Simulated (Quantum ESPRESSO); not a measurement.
## NaFeAs: exchange couplings by hand from total energies

Aim: get Heisenberg couplings of NaFeAs from the energies of collinear orders, with pencil and paper, and test them on an order left out of the fit.

Program: Quantum ESPRESSO 7.5. Level of theory: PBEsol; plane waves with GBRV 1.5 PBEsol potentials, no spin-orbit coupling. Results are calculated unless marked as measured.

## (1) The structure

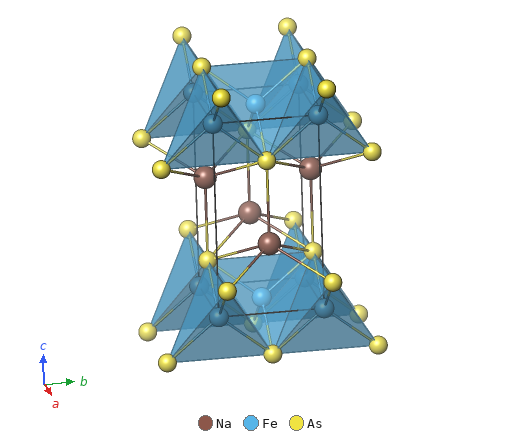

The starting structure, seen slightly off an axis (sodium brown, iron blue, arsenic yellow). Some periodic images of atoms are drawn too.

The cell comes from Materials Project 2023-11-01, a database of computed structures, and need not be the stable phase.

## (2) The parallel order

All energies count from this run.

pw.in

```
&CONTROL
  calculation = 'scf'
  prefix = 'pwscf'
  outdir = './tmp'
  pseudo_dir = './pseudo'
  disk_io = 'nowf'
/
&SYSTEM
  ibrav = 0
  celldm(1) = 8
  nat = 6
  ntyp = 3
  ecutwfc = 40
  ecutrho = 280
  nbnd = 43
  occupations = 'smearing'
  smearing = 'fd'
  degauss = 0.00734986
  nspin = 2
  starting_magnetization(1) = 0
  starting_magnetization(2) = 0.175
  starting_magnetization(3) = 0
/
&ELECTRONS
  conv_thr = 1.2d-08
  electron_maxstep = 150
  mixing_beta = 0.3
/
ATOMIC_SPECIES
Na     22.9898 na_pbesol_v1.5.uspp.F.UPF
Fe     55.8450 fe_pbesol_v1.5.uspp.F.UPF
As     74.9216 as_pbesol_v1.uspp.F.UPF
CELL_PARAMETERS alat
   0.9157536549487    0.0000000000000    0.0000000000000
   0.0000000000000    0.9157536549487    0.0000000000000
   0.0000000000000    0.0000000000000    1.7296111017104
ATOMIC_POSITIONS crystal
Na      0.0000000000    0.5000000000    0.3571843000
Na      0.5000000000    0.0000000000    0.6428157000
Fe      0.0000000000    0.0000000000    0.0000000000
Fe      0.5000000000    0.5000000000    0.0000000000
As      0.5000000000    0.0000000000    0.2137191700
As      0.0000000000    0.5000000000    0.7862808300
K_POINTS automatic
10 10 6 0 0 0
```

The run is started by

```console
$ OMP_NUM_THREADS=1 mpirun -n 4 pw.x -nk 4 -in pw.in > pw.out
```

The log of the run:

```text
Program PWSCF v.7.5 starts
     [... lines left out ...]
     number of atoms/cell      =            6
     [... lines left out ...]
     number of electrons       =        60.00
     number of Kohn-Sham states=           43
     kinetic-energy cutoff     =      40.0000  Ry
     charge density cutoff     =     280.0000  Ry
     scf convergence threshold =      1.2E-08
     [... lines left out ...]
     16 Sym. Ops., with inversion, found ( 8 have fractional translation)
     [... lines left out ...]
     number of k points=    84  Fermi-Dirac smearing, width (Ry)=  0.0073
     [... lines left out ...]
     iteration # 16     ecut=    40.00 Ry     beta= 0.30
     [... lines left out ...]
     Magnetic moment per site  (integrated on atomic sphere of radius R)
     atom   1 (R=0.286)  charge=  8.2785  magn=  0.0097
     atom   2 (R=0.286)  charge=  8.2785  magn=  0.0097
     atom   3 (R=0.243)  charge= 14.3460  magn=  2.4189
     atom   4 (R=0.243)  charge= 14.3460  magn=  2.4189
     atom   5 (R=0.243)  charge=  2.8129  magn= -0.0495
     atom   6 (R=0.243)  charge=  2.8129  magn= -0.0495
     [... lines left out ...]
     the Fermi energy is     7.9328 ev
!    total energy              =    -770.78379322 Ry
     estimated scf accuracy    <          9.1E-09 Ry
     smearing contrib. (-TS)   =      -0.01007133 Ry
     [... lines left out ...]
     total magnetization       =     4.90 Bohr mag/cell
     absolute magnetization    =     5.31 Bohr mag/cell
     convergence has been achieved in  16 iterations
   JOB DONE.
```

Run time: 2.8 min. Hardware: 4 MPI ranks of Intel Xeon at 2.70GHz, shared host; peak memory 0.97 GiB.

Spin moment in the atom's sphere by atom:

```csv
atom,spin moment in the atom's sphere (μB)
Na1,0.01
Na2,0.01
Fe3,2.42
Fe4,2.42
As5,-0.05
As6,-0.05
```

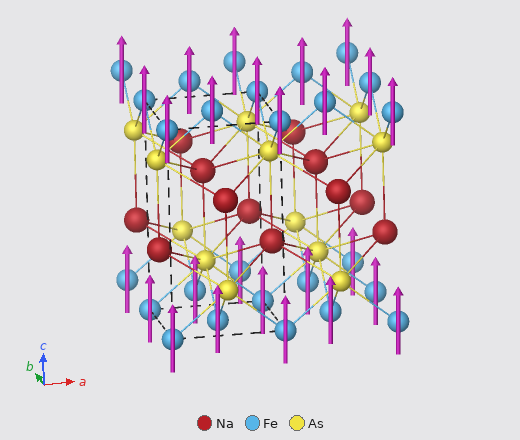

Spin moment in the atom's sphere as arrows, the longest 2.42 μB. Up and down stand for the sign. Arrows give size and sign along the axis of quantisation, drawn up and down the page. 2×2×1 cells are drawn. Some periodic images of atoms are drawn too.

This step gave:

| Quantity | Value |
| --- | --- |
| smearing term TS | 0.1370 eV |
| magnetization | 4.9 μB |
| absolute magnetization | 5.311 μB |
| final state | ferromagnetic |

## (3) The orders used for the fit

The other orders were run with the same settings, on meshes that hold the same points. Free energies are divided by the number of Fe atoms; q is in fractions of the reciprocal vectors of the first run's cell.

```csv
order,atoms,mesh,free energy (eV),eV per Fe,largest moment (μB)
F ++,6,10×10×6,-10487.0478,-5243.5239,2.42
"AF q=(1/2,1/2,0) +-+-",12,5×10×6,-20974.4320,-5243.6080,2.40
AF +-,6,10×10×6,-10487.1333,-5243.5667,2.31
```

## (4) Counting neighbours

With E = −Σ J e_i·e_j over ordered pairs of unit vectors, turning a neighbour from parallel to opposed costs 2J a Fe atom. So an order lies 2 Σ n J over the parallel one, n being the opposed neighbours in each shell.

```csv
shell,distance (Å),neighbours,"opposed in AF q=(1/2,1/2,0) +-+-",opposed in AF +-,"opposed in AF q=(0,1/2,0) +-+-"
J1,2.74,4,2,4,2
J2,3.88,4,4,0,2
J3,5.48,4,0,0,4
```

Only J1 and J2 are kept.

## (5) Solving

```
2 × 2 × J1 + 2 × 4 × J2 = -84.1 meV    (AF q=(1/2,1/2,0) +-+-)
2 × 4 × J1 = -42.8 meV    (AF +-)
J1 = -5.35 meV
J2 = -7.84 meV
```

## (6) The test

The couplings now give the orders that were left out:

```
2 × 2 × (-5.35) + 2 × 2 × (-7.84) = -52.8 meV    (AF q=(0,1/2,0) +-+-)
```

The runs themselves:

```csv
order,atoms,mesh,free energy (eV),eV per Fe,largest moment (μB),over the parallel order (meV),foretold (meV)
"AF q=(0,1/2,0) +-+-",12,10×5×6,-20974.4261,-5243.6065,2.41,-82.6,-52.8
```

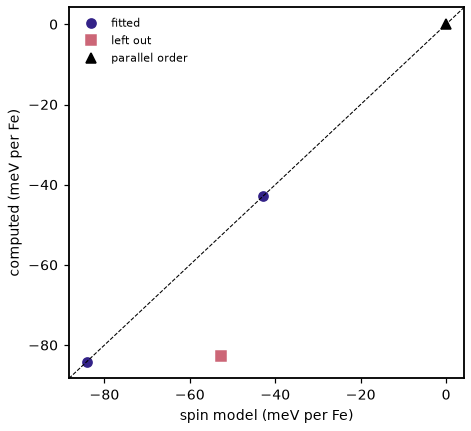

Computed energies of the orders against the model; the dashed line marks agreement.

## (7) Summary of results

```yaml
j1_fe_fe_at_2p74_a: -5.35 meV
j2_fe_fe_at_3p88_a: -7.84 meV
largest_miss_on_the_orders_left_out: 30 meV
```

What this shows: The model misses the order left out by 30 meV, 35 % of the largest energy difference, so it fails: these couplings alone don't describe the crystal. The largest moment changes by 4.6 % between the orders. Shells that were dropped are folded into the couplings or show in the miss. Energies are free energies at an electronic temperature of 1160 K, which lowers moments and differences where the moments are itinerant.

[Logs and program files are shortened in this print: banners, set-up blocks, solver, clock and traceback lines can be left out without a mark of their own.]

[Logs are printed without paths, hosts, clocks, repeated set-up lines and the standing remarks that a program may print on its own settings, such as how far it seeks lower states.]

[Hosts, paths, dates, database ids (printed as entryN), source tags and the programs' standing remarks are cut or masked in the printed files.]

[Where a cell is said to come from a database of computed structures, the database is the Materials Project.]
